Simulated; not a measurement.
**LaNi$_{4}$Rh: geometry relaxation (part 1 of 2)**

LaNi$_{4}$Rh (6 atoms in the cell), computed with DFT PBEsol, scalar-relativistic, plane waves, PAW, no spin polarisation.

The structure derives from a Materials Project entry. Figures and captions count atoms from 1; the log counts them from 0 in places.

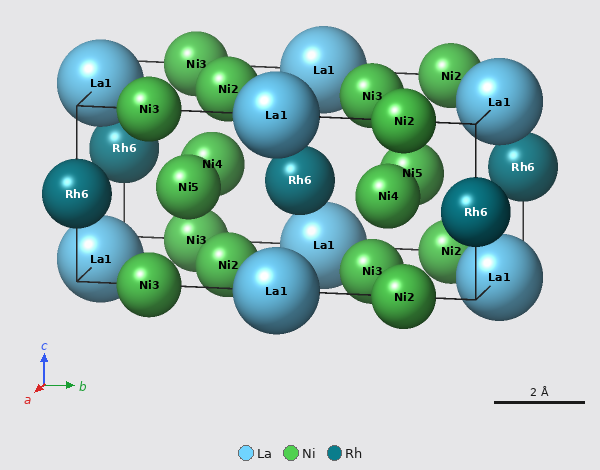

**Figure 1.** The structure as given in the input (spheres-only view of the cell 2 times as large as that of the calculation, set on its symmetry axes, seen slightly off an axis; atoms are numbered from 1 in the order of the input). An atom can appear more than once, as a periodic image.

### The input
```yaml
crystal:
  lattice:
    - [2.44837661, -4.53904442, 0.0]
    - [2.44837661, 4.53904442, 0.0]
    - [0.0, 0.0, 3.99538951]
  atoms:
    - { symbol: La, position: [0.5, 0.5, 0.0] }
    - { symbol: Ni, position: [0.18084578, 0.81915422, 0.0] }
    - { symbol: Ni, position: [0.81915422, 0.18084578, 0.0] }
    - { symbol: Ni, position: [0.0, 0.5, 0.5] }
    - { symbol: Ni, position: [0.5, 0.0, 0.5] }
    - { symbol: Rh, position: [0.0, 0.0, 0.5] }
basis:
  ecutwfc: 420
kpoints:
  mp_grid: { grid: [8, 8, 8] }
hamiltonian:
  xc: pbesol
scf:
  occupations: { method: gaussian, width: 0.05 }
output:
  forces: true
  stress: true
  eigenvalues: true
  write_density: true
  write_potential: true
  elf: true
  volumetric_format: npy
relax:
  adjacent_minimum: "off"
  f_tol: 0.005
  max_steps: 80
  cell: { stress_tol: 0.05 }
```

Launch command:
```bash
dft run input.yaml --threads 8 --pin off --max-ram 14336MiB --backend cpu --events-out ev --progress --plain --runs-dir out
```

### Output
```
Engine: dft, x86_64-unknown-linux-gnu
Pseudopotentials: kind: paw
Pseudopotential: La, paw, valence charge 11, recommended cutoff 420 eV (normal), La.paw
Pseudopotential: Ni, paw, valence charge 18, recommended cutoff 420 eV (normal), Ni.paw
Pseudopotential: Rh, paw, valence charge 17, recommended cutoff 420 eV (normal), Rh.paw
Functional definition: PBEsol
  exchange = pbesol_x
  correlation = pbesol_c
Crystal: 6 atoms, lattice volume = 88.804 Å³
Basis set: ecut = 420 eV, 1747 PW (Γ), exchange–correlation on 72×72×54 points (8 copies of the dense FFT grid, shifted against one another)
Bands: 60, of which v1, the nominal top of the filled ones, is band 50 counted from 1 (49 counted from 0)
Symmetry: 8 space group operations
Space group: Cmmm (ITA 65), of the structure as read, at distance tolerance 4.5e-5 Å
k-points: 105 of 512
Non-local potential: La, projectors of the file, l = 0: 3, l = 1: 2, l = 2: 2, l = 3: 3
Non-local potential: Ni, projectors of the file, l = 0: 3, l = 1: 2, l = 2: 3, l = 3: 1
Non-local potential: Rh, projectors of the file, l = 0: 3, l = 1: 2, l = 2: 2, l = 3: 1
PAW form: soft (Blöchl's): semilocal exchange-correlation on the pseudo side does not see the compensation charge
PAW frozen core: La, regenerated for the run's functional, and the local potential with it (the file was generated under x = pbe(κ = 0.804, μ = 0.2195149727645171), c = pbe(β = 0.06672455060314922))
PAW frozen core: Ni, regenerated for the run's functional, and the local potential with it (the file was generated under x = pbe(κ = 0.804, μ = 0.2195149727645171), c = pbe(β = 0.06672455060314922))
PAW frozen core: Rh, regenerated for the run's functional, and the local potential with it (the file was generated under x = pbe(κ = 0.804, μ = 0.2195149727645171), c = pbe(β = 0.06672455060314922))
PAW one-centre angular grid: La, 590 points (default); XC on 64 Gauss nodes
PAW one-centre angular grid: Ni, 590 points (default); XC on 64 Gauss nodes
PAW one-centre angular grid: Rh, 590 points (default); XC on 64 Gauss nodes
Initial density: superposition of atomic densities (neutral atoms: chi_scale 0, normalization atom), corrected by the library's trained network
Initial wavefunctions: pseudopotential atomic-orbital guess
Functional: x = pbesol(κ = 0.804, μ = 0.12345679012345678), c = pbesol(β = 0.046)
SCF iter   1: F=—  HF=-35721.700501 eV  |F-HF|=—  |Δ(HF+E_count)|=         —  Δρ=2.94e-2  dr2=5.42e-1  ethr=1.77e-3  ⟨swp⟩=5.0  Hψ=20155  notcnv=0  defer=18
preconditioner: auto → Kerker (q_TF=auto, 2.783 Å⁻¹)  [metal: Δε(μ)=0.005 eV  Ē_g=5.626 eV  σ=0.050 eV  W_gap=0.05  n_scr=28 (ndim 8)  ℏωp=30.0 eV  f_vac=0.000  D(μ)=6.77/eV (n_scr^D=74)]
SCF iter   2: F=—  HF=-35721.648531 eV  |F-HF|=—  |Δ(HF+E_count)|=   5.20e-2  Δρ=6.57e-3  dr2=3.84e-2  ethr=5.42e-4  ⟨swp⟩=2.0  Hψ=8097  notcnv=0  defer=365
SCF iter   3: F=—  HF=-35721.644157 eV  |F-HF|=—  |Δ(HF+E_count)|=   4.37e-3  Δρ=1.91e-3  dr2=5.00e-3  ethr=3.84e-5  ⟨swp⟩=2.0  Hψ=9569  notcnv=0  defer=448
SCF iter   4: F=—  HF=-35721.643582 eV  |F-HF|=—  |Δ(HF+E_count)|=   5.75e-4  Δρ=3.87e-4  dr2=2.13e-4  ethr=5.00e-6  ⟨swp⟩=2.4  Hψ=10075  notcnv=0  defer=448
SCF iter   5: F=—  HF=-35721.643573 eV  |F-HF|=—  |Δ(HF+E_count)|=   8.54e-6  Δρ=1.92e-4  dr2=2.88e-5  ethr=2.13e-7  ⟨swp⟩=2.4  Hψ=10803  notcnv=0  defer=448
SCF iter   6: F=—  HF=-35721.643583 eV  |F-HF|=—  |Δ(HF+E_count)|=   9.55e-6  Δρ=8.62e-5  dr2=8.60e-6  ethr=2.88e-8  ⟨swp⟩=2.0  Hψ=8771  notcnv=0  defer=448
SCF iter   7: F=—  HF=-35721.643582 eV  |F-HF|=—  |Δ(HF+E_count)|=   7.94e-7  Δρ=2.92e-5  dr2=6.69e-7  ethr=8.60e-9  ⟨swp⟩=2.0  Hψ=7496  notcnv=0  defer=448
SCF iter   8: F=-35721.643582 eV  HF=-35721.643582 eV  |F-HF|=2.46e-8  |Δ(HF+E_count)|=   8.30e-8  Δρ=8.54e-6  dr2=4.68e-8  ethr=1.00e-10  ⟨swp⟩=15.4  Hψ=50430  notcnv=0
SCF 1 converged in 8 iterations: F = -35721.643582 eV  dr2 = 4.68e-8
  Residual-converged pass: ⟨swp⟩=1.0  Hψ=6744  notcnv=0  max |occ|·‖R‖ = 7.1e-9 eV (tolerance 1.0e-8 eV)  dr2=4.68e-8  dr2_onsite=1.31e-8  max |Δocc| = 1.1e-10
  greatest PAW one-centre occupation: 1.001 electrons in one spin orbital (limit 2), on the Ni atom at site 2 (counted from 0), in its partial waves of l = 1
relax step   1: F+E_penalty+E_count = -35721.64358210 eV  Δ(F+E_penalty+E_count) = +0.000e0 eV  max|allowed force component| = 8.736e-2 eV/Å  Δτ_max = 0.0000 Å  P = -5.650 GPa  Ω = 88.804 Å³  (8 SCF iters, dr2 threshold 1.00e-7 eV, accepted)
Crystal: 6 atoms, lattice volume = 85.478 Å³
Basis set: ecut = 420 eV, 1707 PW (Γ), exchange–correlation on 72×72×54 points (8 copies of the dense FFT grid, shifted against one another)
Initial density: handed on by an earlier stage of this run
Initial wavefunctions: those handed on with the density
iter 1 solved again at ethr=2.24e-4 eV; its pass at ethr=3.10e-3 eV (dr2=2.24e-1 eV) is discarded
SCF iter   1: F=—  HF=-35721.728104 eV  |F-HF|=—  |Δ(HF+E_count)|=         —  Δρ=1.18e-2  dr2=2.24e-1  ethr=2.24e-4  ⟨swp⟩=1.9  Hψ=28509  notcnv=0
preconditioner: auto → Kerker (q_TF=auto, 2.801 Å⁻¹)  [metal: Δε(μ)=0.004 eV  Ē_g=5.854 eV  σ=0.050 eV  W_gap=0.05  n_scr=26 (ndim 8)  ℏωp=30.6 eV  f_vac=0.000  D(μ)=7.86/eV (n_scr^D=90)]
SCF iter   2: F=—  HF=-35721.709954 eV  |F-HF|=—  |Δ(HF+E_count)|=   1.81e-2  Δρ=5.12e-3  dr2=5.01e-2  ethr=2.24e-4  ⟨swp⟩=2.0  Hψ=7578  notcnv=0  defer=1
SCF iter   3: F=—  HF=-35721.705117 eV  |F-HF|=—  |Δ(HF+E_count)|=   4.84e-3  Δρ=1.09e-3  dr2=2.02e-3  ethr=5.01e-5  ⟨swp⟩=2.0  Hψ=9911  notcnv=0
SCF iter   4: F=—  HF=-35721.704722 eV  |F-HF|=—  |Δ(HF+E_count)|=   3.96e-4  Δρ=6.34e-4  dr2=4.65e-4  ethr=2.02e-6  ⟨swp⟩=2.4  Hψ=10874  notcnv=0
SCF iter   5: F=—  HF=-35721.704668 eV  |F-HF|=—  |Δ(HF+E_count)|=   5.36e-5  Δρ=2.08e-4  dr2=3.17e-5  ethr=4.65e-7  ⟨swp⟩=2.4  Hψ=10265  notcnv=0
SCF iter   6: F=—  HF=-35721.704664 eV  |F-HF|=—  |Δ(HF+E_count)|=   4.12e-6  Δρ=9.99e-5  dr2=8.46e-6  ethr=3.17e-8  ⟨swp⟩=2.0  Hψ=10354  notcnv=0
SCF iter   7: F=—  HF=-35721.704662 eV  |F-HF|=—  |Δ(HF+E_count)|=   1.68e-6  Δρ=3.18e-5  dr2=9.08e-7  ethr=8.46e-9  ⟨swp⟩=2.3  Hψ=10550  notcnv=0
SCF iter   8: F=-35721.704662 eV  HF=-35721.704662 eV  |F-HF|=1.54e-7  |Δ(HF+E_count)|=   1.38e-7  Δρ=1.65e-5  dr2=2.24e-7  ethr=6.00e-10  ⟨swp⟩=12.6  Hψ=50431  notcnv=0
the search or the solves at the SCF's close seem to have found levels that the self-consistency loop had missed (the run counts 1). By its estimate they hold under 1e-12 electrons; where the run keeps them, the occupations were computed again with them
SCF 2 converged in 8 iterations: F = -35721.704662 eV  dr2 = 2.24e-7
  Residual-converged pass: ⟨swp⟩=1.0  Hψ=6724  notcnv=0  max |occ|·‖R‖ = 7.1e-9 eV (tolerance 1.0e-8 eV)  dr2=2.24e-7  dr2_onsite=2.98e-8  max |Δocc| = 8.7e-11
relax step   2: F+E_penalty+E_count = -35721.70466192 eV  Δ(F+E_penalty+E_count) = -6.108e-2 eV  max|allowed force component| = 2.206e-2 eV/Å  Δτ_max = 0.0159 Å  P = +0.206 GPa  Ω = 85.478 Å³  energy of the carried Pulay correction = +8.137e-4 eV  (8 SCF iters, dr2 threshold 6.00e-7 eV, accepted)
Crystal: 6 atoms, lattice volume = 85.625 Å³
Basis set: ecut = 420 eV, 1703 PW (Γ), exchange–correlation on 72×72×54 points (8 copies of the dense FFT grid, shifted against one another)
iter 1 solved again at ethr=9.23e-7 eV; its pass at ethr=3.10e-3 eV (dr2=9.23e-4 eV) is discarded
SCF iter   1: F=—  HF=-35721.706274 eV  |F-HF|=—  |Δ(HF+E_count)|=         —  Δρ=8.26e-4  dr2=9.36e-4  ethr=9.23e-7  ⟨swp⟩=2.3  Hψ=26685  notcnv=0
preconditioner: auto → Kerker (q_TF=auto, 2.800 Å⁻¹)  [metal: Δε(μ)=0.002 eV  Ē_g=5.857 eV  σ=0.050 eV  W_gap=0.02  n_scr=26 (ndim 8)  ℏωp=30.6 eV  f_vac=0.000  D(μ)=7.34/eV (n_scr^D=78)]
SCF iter   2: F=—  HF=-35721.706202 eV  |F-HF|=—  |Δ(HF+E_count)|=   7.19e-5  Δρ=3.68e-4  dr2=2.45e-4  ethr=9.23e-7  ⟨swp⟩=1.3  Hψ=6346  notcnv=0
SCF iter   3: F=—  HF=-35721.706173 eV  |F-HF|=—  |Δ(HF+E_count)|=   2.98e-5  Δρ=1.09e-4  dr2=2.09e-5  ethr=2.45e-7  ⟨swp⟩=2.0  Hψ=7375  notcnv=0
SCF iter   4: F=—  HF=-35721.706167 eV  |F-HF|=—  |Δ(HF+E_count)|=   5.15e-6  Δρ=7.50e-5  dr2=5.13e-6  ethr=2.09e-8  ⟨swp⟩=2.0  Hψ=10695  notcnv=0
iter 5 did not close the SCF: its close was put off for the readings that it lacked (scf_convergence_deferred on its scf_iter line)
SCF iter   5: F=-35721.706167 eV  HF=-35721.706167 eV  |F-HF|=1.85e-7  |Δ(HF+E_count)|=   7.20e-7  Δρ=1.93e-5  dr2=2.85e-7  ethr=5.13e-9  ⟨swp⟩=2.5  Hψ=10324  notcnv=0
SCF iter   6: F=-35721.706167 eV  HF=-35721.706167 eV  |F-HF|=7.25e-8  |Δ(HF+E_count)|=   3.39e-8  Δρ=1.05e-5  dr2=8.63e-8  ethr=2.85e-10  ⟨swp⟩=9.3  Hψ=45898  notcnv=0
SCF 3 converged in 6 iterations: F = -35721.706167 eV  dr2 = 8.63e-8
relax step   3: F+E_penalty+E_count = -35721.70616658 eV  Δ(F+E_penalty+E_count) = -1.505e-3 eV  max|allowed force component| = 9.729e-3 eV/Å  Δτ_max = 0.0017 Å  P = -0.045 GPa  Ω = 85.625 Å³  energy of the carried Pulay correction = +7.770e-4 eV  (6 SCF iters, dr2 threshold 6.00e-7 eV, accepted)
Crystal: 6 atoms, lattice volume = 85.609 Å³
iter 1 solved again at ethr=1.29e-7 eV; its pass at ethr=3.10e-3 eV (dr2=1.29e-4 eV) is discarded
SCF iter   1: F=—  HF=-35721.706454 eV  |F-HF|=—  |Δ(HF+E_count)|=         —  Δρ=4.29e-4  dr2=1.13e-4  ethr=1.29e-7  ⟨swp⟩=3.2  Hψ=29197  notcnv=0
preconditioner: auto → Kerker (q_TF=auto, 2.800 Å⁻¹)  [metal: Δε(μ)=0.005 eV  Ē_g=5.855 eV  σ=0.050 eV  W_gap=0.06  n_scr=26 (ndim 8)  ℏωp=30.6 eV  f_vac=0.000  D(μ)=7.38/eV (n_scr^D=82)]
SCF iter   2: F=—  HF=-35721.706453 eV  |F-HF|=—  |Δ(HF+E_count)|=   1.08e-6  Δρ=1.59e-4  dr2=1.95e-5  ethr=1.13e-7  ⟨swp⟩=1.1  Hψ=6318  notcnv=0
SCF iter   3: F=—  HF=-35721.706450 eV  |F-HF|=—  |Δ(HF+E_count)|=   2.54e-6  Δρ=5.07e-5  dr2=2.93e-6  ethr=1.95e-8  ⟨swp⟩=1.5  Hψ=6748  notcnv=0
iter 4 did not close the SCF: its close was put off for the readings that it lacked (scf_convergence_deferred on its scf_iter line)
SCF iter   4: F=-35721.706450 eV  HF=-35721.706450 eV  |F-HF|=1.70e-7  |Δ(HF+E_count)|=   4.47e-7  Δρ=1.80e-5  dr2=2.49e-7  ethr=2.93e-9  ⟨swp⟩=2.1  Hψ=9355  notcnv=0
iter 5 did not close the SCF: its close was put off for the readings that it lacked (scf_convergence_deferred on its scf_iter line)
SCF iter   5: F=-35721.706450 eV  HF=-35721.706450 eV  |F-HF|=2.20e-8  |Δ(HF+E_count)|=   4.46e-8  Δρ=5.89e-6  dr2=2.91e-8  ethr=2.49e-10  ⟨swp⟩=2.3  Hψ=10266  notcnv=0
SCF iter   6: F=-35721.706450 eV  HF=-35721.706450 eV  |F-HF|=1.19e-8  |Δ(HF+E_count)|=   6.13e-9  Δρ=3.98e-6  dr2=1.32e-8  ethr=2.91e-11  ⟨swp⟩=8.9  Hψ=43812  notcnv=0
SCF 4 converged in 6 iterations: F = -35721.706450 eV  dr2 = 1.32e-8
relax step   4: F+E_penalty+E_count = -35721.70644997 eV  Δ(F+E_penalty+E_count) = -2.834e-4 eV  max|allowed force component| = 1.406e-3 eV/Å  Δτ_max = 0.0015 Å  P = +0.017 GPa  Ω = 85.609 Å³  energy of the carried Pulay correction = +7.811e-4 eV  (6 SCF iters, dr2 threshold 3.48e-7 eV, accepted)
Crystal: 6 atoms, lattice volume = 85.611 Å³
iter 1 solved again at ethr=7.26e-9 eV; its pass at ethr=3.10e-3 eV (dr2=7.26e-6 eV) is discarded
SCF iter   1: F=—  HF=-35721.706449 eV  |F-HF|=—  |Δ(HF+E_count)|=         —  Δρ=1.12e-4  dr2=7.09e-6  ethr=7.26e-9  ⟨swp⟩=2.7  Hψ=25081  notcnv=0
preconditioner: auto → Kerker (q_TF=auto, 2.800 Å⁻¹)  [metal: Δε(μ)=0.005 eV  Ē_g=5.854 eV  σ=0.050 eV  W_gap=0.06  n_scr=26 (ndim 8)  ℏωp=30.6 eV  f_vac=0.000  D(μ)=7.36/eV (n_scr^D=82)]
SCF iter   2: F=—  HF=-35721.706457 eV  |F-HF|=—  |Δ(HF+E_count)|=   7.13e-6  Δρ=3.74e-5  dr2=8.68e-7  ethr=7.09e-9  ⟨swp⟩=1.3  Hψ=6378  notcnv=0
SCF iter   3: F=—  HF=-35721.706456 eV  |F-HF|=—  |Δ(HF+E_count)|=   1.61e-7  Δρ=1.43e-5  dr2=1.68e-7  ethr=8.68e-10  ⟨swp⟩=2.1  Hψ=8940  notcnv=0
SCF iter   4: F=—  HF=-35721.706456 eV  |F-HF|=—  |Δ(HF+E_count)|=   3.03e-8  Δρ=6.19e-6  dr2=2.75e-8  ethr=1.68e-10  ⟨swp⟩=2.0  Hψ=9493  notcnv=0
iter 5 did not close the SCF: its close was put off for the readings that it lacked (scf_convergence_deferred on its scf_iter line)
SCF iter   5: F=-35721.706456 eV  HF=-35721.706456 eV  |F-HF|=2.52e-9  |Δ(HF+E_count)|=   3.12e-9  Δρ=2.01e-6  dr2=2.77e-9  ethr=2.75e-11  ⟨swp⟩=2.1  Hψ=9684  notcnv=0
SCF iter   6: F=-35721.706456 eV  HF=-35721.706456 eV  |F-HF|=8.73e-11  |Δ(HF+E_count)|=  4.80e-10  Δρ=4.98e-7  dr2=1.62e-10  ethr=2.77e-12  ⟨swp⟩=7.2  Hψ=39678  notcnv=0
SCF 5 converged in 6 iterations: F = -35721.706456 eV  dr2 = 1.62e-10
relax step   5: F+E_penalty+E_count = -35721.70645632 eV  Δ(F+E_penalty+E_count) = -6.347e-6 eV  max|allowed force component| = 1.521e-3 eV/Å  Δτ_max = 0.0007 Å  P = +0.016 GPa  Ω = 85.611 Å³  energy of the carried Pulay correction = +7.805e-4 eV  (6 SCF iters, dr2 threshold 7.69e-9 eV, accepted)
Initial wavefunctions: pseudopotential atomic-orbital guess (no wavefunctions were taken with the density)
iter 1 solved again at ethr=2.05e-7 eV; its pass at ethr=3.10e-3 eV (dr2=2.05e-4 eV) is discarded
SCF iter   1: F=—  HF=-35721.705589 eV  |F-HF|=—  |Δ(HF+E_count)|=         —  Δρ=5.66e-5  dr2=3.68e-7  ethr=2.05e-7  ⟨swp⟩=4.0  Hψ=37941  notcnv=0
preconditioner: auto → Kerker (q_TF=auto, 2.800 Å⁻¹)  [metal: Δε(μ)=0.005 eV  Ē_g=5.854 eV  σ=0.050 eV  W_gap=0.06  n_scr=26 (ndim 8)  ℏωp=30.6 eV  f_vac=0.000  D(μ)=7.35/eV (n_scr^D=82)]
SCF iter   2: F=—  HF=-35721.705596 eV  |F-HF|=—  |Δ(HF+E_count)|=   6.66e-6  Δρ=3.40e-5  dr2=4.24e-7  ethr=3.68e-10  ⟨swp⟩=3.0  Hψ=12056  notcnv=0
SCF iter   3: F=—  HF=-35721.705596 eV  |F-HF|=—  |Δ(HF+E_count)|=   2.77e-8  Δρ=1.09e-5  dr2=4.42e-8  ethr=3.68e-10  ⟨swp⟩=1.1  Hψ=6641  notcnv=0
SCF iter   4: F=—  HF=-35721.705596 eV  |F-HF|=—  |Δ(HF+E_count)|=   7.52e-9  Δρ=3.17e-6  dr2=2.38e-9  ethr=4.42e-11  ⟨swp⟩=2.0  Hψ=10814  notcnv=0
SCF iter   5: F=—  HF=-35721.705596 eV  |F-HF|=—  |Δ(HF+E_count)|=   1.57e-9  Δρ=9.63e-7  dr2=2.35e-10  ethr=2.38e-12  ⟨swp⟩=2.0  Hψ=10518  notcnv=0
SCF iter   6: F=-35721.705596 eV  HF=-35721.705596 eV  |F-HF|=1.46e-11  |Δ(HF+E_count)|=  3.64e-11  Δρ=1.87e-7  dr2=9.97e-12  ethr=1.00e-12  ⟨swp⟩=7.7  Hψ=30974  notcnv=0
SCF 6 converged in 6 iterations: F = -35721.705596 eV  dr2 = 9.97e-12
relax step   6: F+E_penalty+E_count = -35721.70559608 eV  Δ(F+E_penalty+E_count) = +8.602e-4 eV  max|allowed force component| = 1.558e-3 eV/Å  Δτ_max = 0.0000 Å  P = +0.027 GPa  Ω = 85.611 Å³  stress off target by 4.23e-2 GPa  SCF on the basis re-selected at this cell (its energy is not comparable with the rows above)  (6 SCF iters)
```

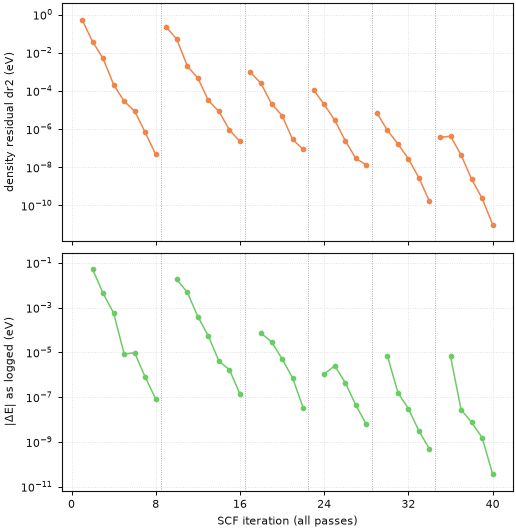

**Figure 2.** Convergence of the self-consistent field: density residual dr2 and size of the energy change against the SCF iteration. The dotted lines part the SCF passes of the relaxation: geometry steps, rejected trials and re-solves on a re-selected basis. The 6 passes take 6 to 8 iterations each, 40 in all.

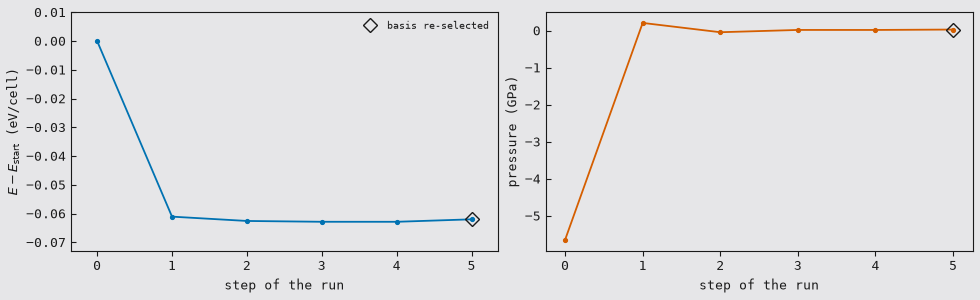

**Figure 3.** Progress of the relaxation, step by step (the first geometry is step 0 here and step 1 in the log).

Cost: the PBEsol cell relaxation behind this (6 atoms in its input) took 30 s of wall time on 8 threads of Intel Xeon Platinum 8259CL (Skylake/Cascade Lake), with a peak memory of 0.95 GiB. The host was shared, and the program was a development build.
